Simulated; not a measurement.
# LiF (Fm-3m): Li_i (8-fold void), q = −1

One charge state (−1) of a self-interstitial in LiF (Fm-3m), run in a cell of 54 host atoms with 1 Li put in.

Calculated with an electronic-structure code; plane-wave PAW DFT, PBEsol and HSE06; relaxation and single points of a defect supercell at fixed charge in a uniform background.

## 1. The starting structure

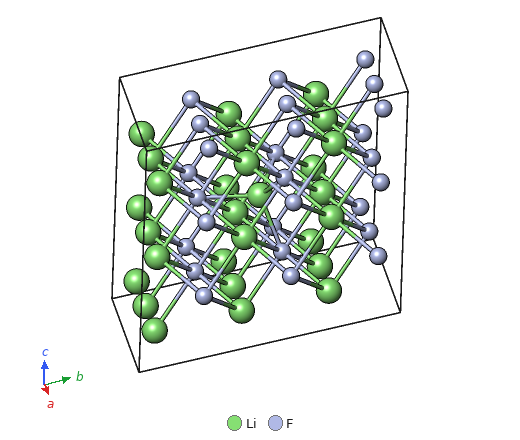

The cell as given, slightly off an axis (lithium green, fluorine light blue). Bonds to atoms that aren't drawn are left out.

The cell holds 55 atoms: 28 Li and 27 F. Cell: a = 8.499 Å, b = 8.499 Å, c = 8.499 Å, α = 60.0°, β = 60.0°, γ = 60.0°. It derives from LiF (space group Fm-3m). Nearest the centre at fractional (0.083, 0.750, 0.750): Li55 at 0.00 Å, Li17 at 1.73 Å, F54 at 1.73 Å, F16 at 1.73 Å, F12 at 1.73 Å, Li5 at 1.73 Å, Li13 at 1.73 Å, Li35 at 1.73 Å. The cell carries charge −1.

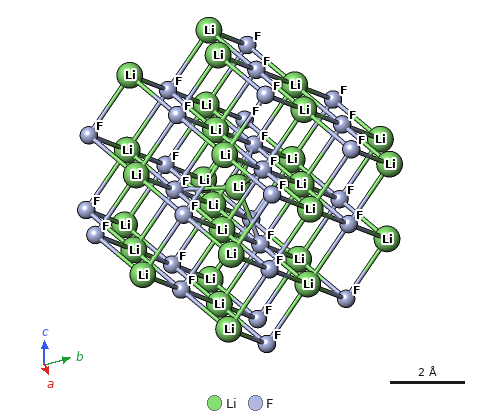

The atoms within 5 Å of the centre.

As a file:

```xyz
55
Lattice="0.0000 6.0099 6.0099 6.0099 0.0000 6.0099 6.0099 6.0099 0.0000" Properties=species:S:1:pos:R:3 pbc="T T T"
Li    0.0000    0.0000    0.0000
F     2.0033    2.0033    2.0033
Li    2.0033    2.0033    0.0000
F     4.0066    4.0066    2.0033
Li    4.0066    4.0066    0.0000
F     6.0099    6.0099    2.0033
Li    2.0033    0.0000    2.0033
F     4.0066    2.0033    4.0066
Li    4.0066    2.0033    2.0033
F     6.0099    4.0066    4.0066
Li    6.0099    4.0066    2.0033
F     8.0132    6.0099    4.0066
Li    4.0066    0.0000    4.0066
F     6.0099    2.0033    6.0099
Li    6.0099    2.0033    4.0066
F     8.0132    4.0066    6.0099
Li    8.0132    4.0066    4.0066
F    10.0165    6.0099    6.0099
Li    0.0000    2.0033    2.0033
F     2.0033    4.0066    4.0066
Li    2.0033    4.0066    2.0033
F     4.0066    6.0099    4.0066
Li    4.0066    6.0099    2.0033
F     6.0099    8.0132    4.0066
Li    2.0033    2.0033    4.0066
F     4.0066    4.0066    6.0099
Li    4.0066    4.0066    4.0066
F     6.0099    6.0099    6.0099
Li    6.0099    6.0099    4.0066
F     8.0132    8.0132    6.0099
Li    4.0066    2.0033    6.0099
F     6.0099    4.0066    8.0132
Li    6.0099    4.0066    6.0099
F     8.0132    6.0099    8.0132
Li    8.0132    6.0099    6.0099
F    10.0165    8.0132    8.0132
Li    0.0000    4.0066    4.0066
F     2.0033    6.0099    6.0099
Li    2.0033    6.0099    4.0066
F     4.0066    8.0132    6.0099
Li    4.0066    8.0132    4.0066
F     6.0099   10.0165    6.0099
Li    2.0033    4.0066    6.0099
F     4.0066    6.0099    8.0132
Li    4.0066    6.0099    6.0099
F     6.0099    8.0132    8.0132
Li    6.0099    8.0132    6.0099
F     8.0132   10.0165    8.0132
Li    4.0066    4.0066    8.0132
F     6.0099    6.0099   10.0165
Li    6.0099    6.0099    8.0132
F     8.0132    8.0132   10.0165
Li    8.0132    8.0132    8.0132
F    10.0165   10.0165   10.0165
Li    9.0148    5.0082    5.0082
```

Screening for the image-charge correction: ε∞ = 2.09, ε0 = 9.46, from a response run on this crystal (DFPT, PBEsol) at that run's own cell.

The cell's shortest repeat is 8.5 Å.

## 2. Geometry, PBEsol

Each atom starts 0.05 Å or so off its site in a random direction: a symmetric start keeps its symmetry, and would miss off-centre moves and Jahn–Teller distortions. Forces are taken at one point at (¼, ¼, ¼). The cell holds 1 electron more than the neutral one, with a uniform background that keeps it neutral on the whole.

qm1.relax/input.yaml

```yaml
crystal:
  lattice:
    - [0.0, 2.00329385, 2.00329385]
    - [2.00329385, 0.0, 2.00329385]
    - [2.00329385, 2.00329385, 0.0]
  atoms:
    - { symbol: Li, position: [0.0, 0.0, 0.0] }
    - { symbol: F, position: [0.5, 0.5, 0.5] }
  supercell: [3, 3, 3]
  defects: [{ interstitial: { symbol: Li, position: [0.083333, 0.75, 0.75] } }]
total_charge: -1
basis:
  ecutwfc: 420
  xc_grid: 2
hamiltonian:
  xc: pbesol
  pseudopotentials: { kind: paw, paw: { folder: soft_1 }, xc_functional: pbe }
kpoints:
  mp_grid: { grid: [1, 1, 1], shift: [0.25, 0.25, 0.25] }
scf:
  occupations: { method: fixed }
  max_iter: 80
output:
  forces: true
  charged_corrections:
    epsilon: 2.09
    static_epsilon: 9.46
    defect_position: [0.083333, 0.75, 0.75]
relax:
  f_tol: 0.02
  max_steps: 60
  random_displacement: { amplitude: 0.05, seed: 2152 }
checkpoint:
  write: "../qm1.relax.run"
  compress: false
  write_wavefunctions: true
  write_every: 100000
```

Launch:

```
$ dft run input.yaml --threads 8 --pin off --max-ram 18841MiB --backend cpu --events-out ev --progress --plain --runs-dir out
```

Numbers of over 12 decimals in the logs are rounded to 6 here.

Output:

```text
[... repeated set-up lines and file paths are left out, and long positions are rounded to six places ...]
Engine: dft, aarch64-unknown-linux-gnu
Pseudopotentials: kind: paw
Pseudopotential: Li, paw, valence charge 3, recommended cutoff 420 eV (normal), soft_1/Li.paw
Pseudopotential: F, paw, valence charge 7, recommended cutoff 420 eV (normal), soft_1/F.paw
Functional definition: PBEsol
  exchange = pbesol_x
  correlation = pbesol_c
Crystal: 55 atoms, lattice volume = 434.138 Å³
Basis set: ecut = 420 eV, 8441 PW (Γ), exchange–correlation on 120×120×120 points (8 copies of the dense FFT grid, shifted against one another)
Bands: 192, of which v1, the nominal top of the filled ones, is band 137 counted from 1 (136 counted from 0)
Symmetry: 1 space group operations
k-points: 1
Non-local potential: Li, projectors of the file, l = 0: 3, l = 1: 2, l = 2: 1
Non-local potential: F, projectors of the file, l = 0: 2, l = 1: 2, l = 2: 1
PAW form: soft (Blöchl's): semilocal exchange-correlation on the pseudo side does not see the compensation charge
PAW frozen core: F, regenerated for the run's functional, and the local potential with it (the file was generated under x = pbe(κ = 0.804, μ = 0.219515), c = pbe(β = 0.066725))
PAW one-centre angular grid: Li, 110 points (default); XC on 64 Gauss nodes
PAW one-centre angular grid: F, 110 points (default); XC on 64 Gauss nodes
Initial density: superposition of atomic densities (chi_scale 0.1, normalization cell, long waves kept (reshape's long-wave potential 0.25 eV rms))
Initial wavefunctions: pseudopotential atomic-orbital guess
Functional: x = pbesol(κ = 0.804, μ = 0.123457), c = pbesol(β = 0.046)
SCF iter   1: F=—  HF=-27363.625206 eV  |F-HF|=—  |Δ(HF+E_count)|=         —  Δρ=7.44e-2  dr2=1.81e1  ethr=3.10e-3  ⟨swp⟩=5.0  Hψ=720  notcnv=0  defer=50
preconditioner: auto → Resta (q_TF=auto, 2.527 Å⁻¹)  ε∞=3.4  [insulator: Δε(μ)=0.721 eV  Ē_g=14.856 eV  n_scr=112 (ndim 8)  ℏωp=22.8 eV  f_vac=0.000  ε∞_Penn≈3.4]
SCF iter   2: F=—  HF=-27361.830025 eV  |F-HF|=—  |Δ(HF+E_count)|=    1.80e0  Δρ=3.51e-2  dr2=3.05e0  ethr=3.10e-3  ⟨swp⟩=2.0  Hψ=290  notcnv=0  defer=47
SCF iter   3: F=—  HF=-27362.247394 eV  |F-HF|=—  |Δ(HF+E_count)|=   4.17e-1  Δρ=1.49e-2  dr2=6.74e-1  ethr=1.11e-3  ⟨swp⟩=2.0  Hψ=204  notcnv=0  defer=51
SCF iter   4: F=—  HF=-27362.282138 eV  |F-HF|=—  |Δ(HF+E_count)|=   3.47e-2  Δρ=2.26e-3  dr2=1.51e-2  ethr=2.46e-4  ⟨swp⟩=3.0  Hψ=232  notcnv=0  defer=53
SCF iter   5: F=—  HF=-27362.290999 eV  |F-HF|=—  |Δ(HF+E_count)|=   8.86e-3  Δρ=1.31e-3  dr2=4.20e-3  ethr=5.52e-6  ⟨swp⟩=2.0  Hψ=255  notcnv=0  defer=53
SCF iter   6: F=—  HF=-27362.291573 eV  |F-HF|=—  |Δ(HF+E_count)|=   5.74e-4  Δρ=3.51e-4  dr2=2.49e-4  ethr=1.53e-6  ⟨swp⟩=2.0  Hψ=302  notcnv=0  defer=53
SCF iter   7: F=—  HF=-27362.291729 eV  |F-HF|=—  |Δ(HF+E_count)|=   1.56e-4  Δρ=5.66e-5  dr2=7.72e-6  ethr=9.09e-8  ⟨swp⟩=2.0  Hψ=253  notcnv=0  defer=53
SCF iter   8: F=-27362.291741 eV  HF=-27362.291742 eV  |F-HF|=8.59e-7  |Δ(HF+E_count)|=   1.31e-5  Δρ=2.25e-5  dr2=1.29e-6  ethr=2.82e-9  ⟨swp⟩=3.0  Hψ=470  notcnv=0
SCF 1 converged in 8 iterations: F = -27362.291741 eV  dr2 = 1.29e-6
  greatest PAW one-centre occupation: 1.001 electrons in one spin orbital (limit 2), on the Li atom at site 54 (counted from 0), in its partial waves of l = 0
relax step   1: F+E_penalty+E_count = -27362.29174145 eV  Δ(F+E_penalty+E_count) = +0.000e0 eV  max|allowed force component| = 1.910e0 eV/Å  Δτ_max = 0.0000 Å  (8 SCF iters, dr2 threshold 1.00e-5 eV, accepted)
[... the SCF cycles and remarks between the steps are left out from here to the last step ...]
relax step   2: F+E_penalty+E_count = -27363.30006469 eV  Δ(F+E_penalty+E_count) = -1.008e0 eV  max|allowed force component| = 1.433e0 eV/Å  Δτ_max = 0.0850 Å  (5 SCF iters, dr2 threshold 1.00e-4 eV, accepted)
relax step   3: F+E_penalty+E_count = -27364.51913523 eV  Δ(F+E_penalty+E_count) = -1.219e0 eV  max|allowed force component| = 4.656e-1 eV/Å  Δτ_max = 0.2000 Å  (6 SCF iters, dr2 threshold 1.00e-4 eV, accepted)
relax step   4: F+E_penalty+E_count = -27364.71711663 eV  Δ(F+E_penalty+E_count) = -1.980e-1 eV  max|allowed force component| = 2.117e-2 eV/Å  Δτ_max = 0.1449 Å  (5 SCF iters, dr2 threshold 2.29e-5 eV, accepted)
relax step   5: F+E_penalty+E_count = -27364.71712388 eV  Δ(F+E_penalty+E_count) = -7.247e-6 eV  max|allowed force component| = 2.108e-2 eV/Å  Δτ_max = 0.0000 Å  (4 SCF iters, accepted)
relax step   6: F+E_penalty+E_count = -27364.72024870 eV  Δ(F+E_penalty+E_count) = -3.125e-3 eV  max|allowed force component| = 4.528e-2 eV/Å  Δτ_max = 0.0339 Å  (7 SCF iters, accepted)
relax step   7: F+E_penalty+E_count = -27364.78450859 eV  Δ(F+E_penalty+E_count) = -6.426e-2 eV  max|allowed force component| = 2.762e-1 eV/Å  Δτ_max = 0.1928 Å  (8 SCF iters, dr2 threshold 2.03e-6 eV, accepted)
relax step   8: F+E_penalty+E_count = -27364.94868306 eV  Δ(F+E_penalty+E_count) = -1.642e-1 eV  max|allowed force component| = 4.881e-1 eV/Å  Δτ_max = 0.1969 Å  (6 SCF iters, dr2 threshold 7.63e-5 eV, accepted)
relax step   9: F+E_penalty+E_count = -27364.98958973 eV  Δ(F+E_penalty+E_count) = -4.091e-2 eV  max|allowed force component| = 8.132e-1 eV/Å  Δτ_max = 0.1978 Å  (7 SCF iters, dr2 threshold 1.00e-4 eV, accepted)
relax step  10: F+E_penalty+E_count = -27365.15715424 eV  Δ(F+E_penalty+E_count) = -1.676e-1 eV  max|allowed force component| = 4.053e-1 eV/Å  Δτ_max = 0.1146 Å  (6 SCF iters, dr2 threshold 1.00e-4 eV, accepted)
relax step  11: F+E_penalty+E_count = -27365.22010377 eV  Δ(F+E_penalty+E_count) = -6.295e-2 eV  max|allowed force component| = 2.096e-1 eV/Å  Δτ_max = 0.2000 Å  (5 SCF iters, dr2 threshold 4.08e-5 eV, accepted)
relax step  12: F+E_penalty+E_count = -27365.23962438 eV  Δ(F+E_penalty+E_count) = -1.952e-2 eV  max|allowed force component| = 9.907e-2 eV/Å  Δτ_max = 0.0233 Å  (5 SCF iters, dr2 threshold 1.09e-5 eV, accepted)
relax step  13: F+E_penalty+E_count = -27365.32127266 eV  Δ(F+E_penalty+E_count) = -8.165e-2 eV  max|allowed force component| = 1.700e-1 eV/Å  Δτ_max = 0.2000 Å  (8 SCF iters, dr2 threshold 2.19e-6 eV, accepted)
relax step  14: F+E_penalty+E_count = -27365.28237617 eV  Δ(F+E_penalty+E_count) = +3.890e-2 eV  max|allowed force component| = 3.687e-1 eV/Å  Δτ_max = 0.1948 Å  (7 SCF iters, dr2 threshold 6.46e-6 eV, rejected (line search))
relax step  15: F+E_penalty+E_count = -27365.37719223 eV  Δ(F+E_penalty+E_count) = -5.592e-2 eV  max|allowed force component| = 6.673e-2 eV/Å  Δτ_max = 0.0974 Å  (8 SCF iters, accepted)
relax step  16: F+E_penalty+E_count = -27365.40243999 eV  Δ(F+E_penalty+E_count) = -2.525e-2 eV  max|allowed force component| = 3.053e-2 eV/Å  Δτ_max = 0.1000 Å  (7 SCF iters, dr2 threshold 6.86e-7 eV, accepted)
SCF iter   1: F=—  HF=-27365.409839 eV  |F-HF|=—  |Δ(HF+E_count)|=         —  Δρ=2.33e-3  dr2=4.03e-2  ethr=1.62e-4  ⟨swp⟩=5.0  Hψ=333  notcnv=0  defer=50
SCF iter   2: F=—  HF=-27365.404139 eV  |F-HF|=—  |Δ(HF+E_count)|=   5.70e-3  Δρ=1.10e-3  dr2=3.47e-3  ethr=1.47e-5  ⟨swp⟩=2.0  Hψ=204  notcnv=0  defer=52
SCF iter   3: F=—  HF=-27365.404131 eV  |F-HF|=—  |Δ(HF+E_count)|=   7.44e-6  Δρ=4.03e-4  dr2=4.08e-4  ethr=1.27e-6  ⟨swp⟩=2.0  Hψ=235  notcnv=0  defer=51
SCF iter   4: F=—  HF=-27365.404156 eV  |F-HF|=—  |Δ(HF+E_count)|=   2.51e-5  Δρ=1.33e-4  dr2=5.25e-5  ethr=1.49e-7  ⟨swp⟩=2.0  Hψ=233  notcnv=0  defer=47
SCF iter   5: F=—  HF=-27365.404676 eV  |F-HF|=—  |Δ(HF+E_count)|=   5.20e-4  Δρ=2.36e-5  dr2=1.67e-6  ethr=1.92e-8  ⟨swp⟩=2.0  Hψ=195  notcnv=0  defer=47
SCF iter   6: F=—  HF=-27365.404677 eV  |F-HF|=—  |Δ(HF+E_count)|=   5.55e-7  Δρ=1.56e-5  dr2=6.07e-7  ethr=6.08e-10  ⟨swp⟩=2.0  Hψ=268  notcnv=0  defer=47
SCF iter   7: F=-27365.404677 eV  HF=-27365.404677 eV  |F-HF|=6.59e-9  |Δ(HF+E_count)|=   1.14e-7  Δρ=2.94e-6  dr2=2.14e-8  ethr=3.65e-11  ⟨swp⟩=2.0  Hψ=586  notcnv=0
SCF 17 converged in 7 iterations: F = -27365.404677 eV  dr2 = 2.14e-8
relax step  17: F+E_penalty+E_count = -27365.40467662 eV  Δ(F+E_penalty+E_count) = -2.237e-3 eV  max|allowed force component| = 7.445e-3 eV/Å  Δτ_max = 0.0293 Å  (7 SCF iters, accepted)
NSCF: frozen V_eff on 1 k-points
the band table was solved once a step of the walk had ended and its energy, with any forces and stress, was formed, with the checks that follow a solve (912 applications of the Hamiltonian). They found nothing against the state; [...]
SCF converged after 7 iterations
Free energy (F): -27365.404677 eV
Harris-Foulkes:  -27365.404677 eV  (|F-HF|=6.59e-9)
Internal energy: -27365.404677 eV  (E = F + TS)
E sigma→0 (E₀):  -27365.404677 eV
Fermi energy:    9.373876 eV
--- Per-component energies (eV) ---
  E_band       = -3182.405023
  E_kinetic    = 5874.407714
  E_local      = -17800.759666  (includes V_loc(G=0)·N_el)
  E_nonlocal   = 1826.713253
  E_hartree    = 6187.288897
  E_xc         = -2339.709593
  E_vxc        = -3023.310221  (∫ρ·V_xc dr)
  E_paw        = -5991.100605  (= ΣΔE_a)
  E_vpaw       = -2434.059498  (= ΣTr[D̂ρ^β])
  E_aug_tail   = 0.026494  (compensation charges beyond the density's cutoff)
  E_ewald      = -15123.417123
  E_core_change = 1.145952  (= ΣΔE_core)
  E_smearing   = -0.000000  (= −TS)
  E_closure    = -0.000000  (closes the sum)
  E_deformation_potential = -16.159297  (in the stress; not in F)
  Σ components = -27365.404677   (vs F -27365.404677, Δ=0.00e0)
--- Forces (eV/Å), atoms counted from 1 ---
  atom   1  Li    -0.00366384    -0.00055053    -0.00067235
  atom   2  F     -0.00049328     0.00005113     0.00019323
  [... 2 atoms left out ...]
  atom   5  Li     0.00005819    -0.00293570     0.00121028
  [... 6 atoms left out ...]
  atom  12  F      0.00233637     0.00106441     0.00225067
  atom  13  Li    -0.00006604     0.00119621    -0.00283482
  [... 2 atoms left out ...]
  atom  16  F      0.00180955     0.00290281     0.00200922
  atom  17  Li     0.00059233     0.00059999     0.00115784
  atom  18  F     -0.00188762    -0.00053527    -0.00085337
  [... 16 atoms left out ...]
  atom  35  Li    -0.00139287    -0.00205764    -0.00157436
  [... 12 atoms left out ...]
  atom  48  F     -0.00510724    -0.00198452    -0.00455946
  [... 5 atoms left out ...]
  atom  54  F      0.00744616     0.00501249     0.00523754
  atom  55  Li     0.00020802    -0.00095005    -0.00137239
  max |Σ_I F_I| component: 7.14e-5 eV/Å
--- Charged-cell corrections in eV (Makov–Payne, q = -1.000 e, ε = 9.460) ---
  F (periodic)     = -27365.404677  (uncorrected; the corrections below are reported, never added to it)
  E_corr1          = +0.290309  (monopole, q²α_M/2εL)
  F Makov-Payne    = -27365.114367  (F + E_corr1; no measured alignment; for a localised charge, not one spread in a band: unchecked)
  no potential alignment in this run, which stands beside a crystal: run the host's input off dft write-host-input, and read the two finished runs by dft place-levels (neither reads a slab, a wire or a sheet, whose cell leaves a vacuum)
--- Band table (eV) ---
  k-point 0: bands = ["-39.1793", "-39.1688", "-39.1545", "-39.1541", [... 184 left out ...] "18.8601", "18.8617", "19.0088", "19.0097"]
--- Relaxed structure (17 steps of the walk, 16 accepted, 0 SCFs on fresh bases) ---
  F+E_penalty+E_count = -27365.40467662 eV   max|allowed force component| = 7.445e-3 eV/Å
  atoms:
    - { symbol: Li, position: [0.002091, 0.002914, 0.002762] }
    - { symbol: F, position: [0.169856, 0.167682, 0.167532] }
    [... 2 atoms left out ...]
    - { symbol: Li, position: [-0.001433, 0.022780, 0.664271] }
    [... 6 atoms left out ...]
    - { symbol: F, position: [0.192164, 0.506322, 0.858234] }
    - { symbol: Li, position: [-0.001432, 0.664415, 0.022632] }
    [... 2 atoms left out ...]
    - { symbol: F, position: [0.192106, 0.858414, 0.506154] }
    - { symbol: Li, position: [-0.049063, 0.616349, 0.616229] }
    - { symbol: F, position: [0.172089, 0.838233, 0.838063] }
    [... 16 atoms left out ...]
    - { symbol: Li, position: [0.357255, 0.664168, 0.664040] }
    [... 12 atoms left out ...]
    - { symbol: F, position: [0.811685, 0.478090, 0.829426] }
    [... 5 atoms left out ...]
    - { symbol: F, position: [0.840119, 0.857785, 0.857635] }
    - { symbol: Li, position: [0.053770, 0.719059, 0.718903] }
```

Run time: 27 s. Hardware: 8 threads of Arm Neoverse V2, shared host; peak memory 0.83 GiB; 2.9 min of CPU time.

Relaxation path:

```tsv
step	energy less that of the first step (eV)	largest force component (eV/Å)
1	0.0000	1.9100
2	-1.0083	1.4326
3	-2.2274	0.4656
4	-2.4254	0.0212
5	-2.4254	0.0211
6	-2.4285	0.0453
7	-2.4928	0.2762
8	-2.6569	0.4881
9	-2.6978	0.8132
10	-2.8654	0.4053
11	-2.9284	0.2096
12	-2.9479	0.0991
13	-3.0295	0.1700
14	-2.9906	0.3687
15	-3.0855	0.0667
16	-3.1107	0.0305
17	-3.1129	0.0074
```

Relaxation step 14 was tried and not accepted.

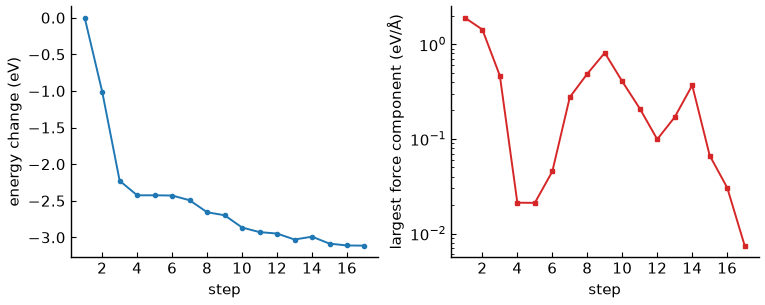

Energy and largest force along the relaxation.

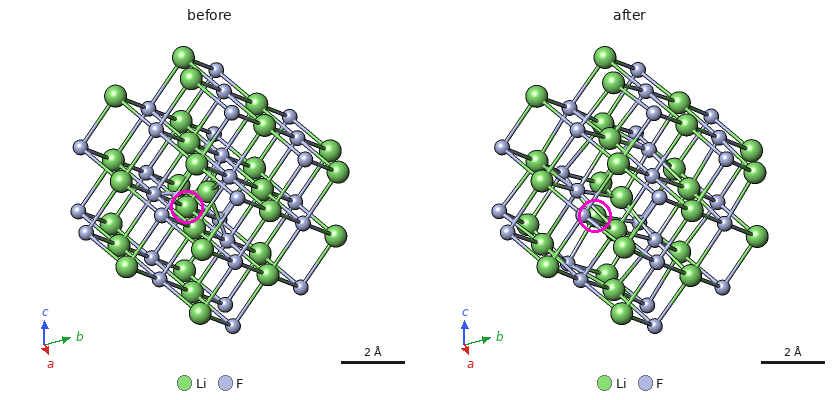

Before and after: the atoms that start within 5 Å of the centre. Li17, which moves most, is ringed if it is among them.

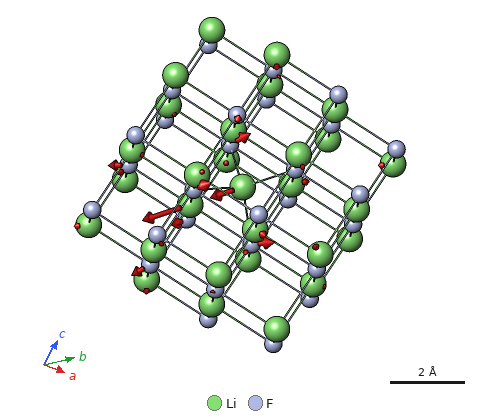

Displacements in the relaxation from the typed sites near the centre, exaggerated, the mean shift taken out; the longest in the cell stands for 1.04 Å.

The atoms that moved most (Å, from the sites as typed, ahead of the random displacement, the mean shift of all atoms taken out):

```tsv
atom	dx	dy	dz	length
Li17	-0.601	-0.599	-0.599	1.038
Li55	-0.368	-0.365	-0.365	0.634
F12	0.193	0.302	0.190	0.406
F16	0.193	0.189	0.302	0.405
F54	0.298	0.186	0.186	0.398
F10	-0.267	-0.156	-0.156	0.347
F48	-0.150	-0.154	-0.263	0.340
F52	-0.150	-0.263	-0.154	0.340
```

The largest force component ends at 0.0074 eV/Å, within the tolerance of 0.02 eV/Å. The energy fell by 3.11 eV, counted from the randomly displaced start.

Neighbours of Li55 at the end:

```tsv
atom	distance (Å)
F16	1.783
F12	1.783
F54	1.785
Li17	2.139
Li35	2.214
Li5	2.215
Li13	2.215
F18	2.475
```

(Continued in part 2 of 2.)

[Logs are printed without paths, hosts, clocks, repeated set-up lines and the standing remarks that a program may print on its own settings, such as how far it seeks lower states.]

[Hosts, paths, dates, database ids (printed as entryN), source tags and the programs' standing remarks are cut or masked in the printed files.]

[A defect's name tells the site on which it was built; relaxed atoms can leave that site.]

[For some hosts the program warned that the k-mesh of the response run may be too coarse for force constants and the static dielectric constant; such warnings are not shown here.]
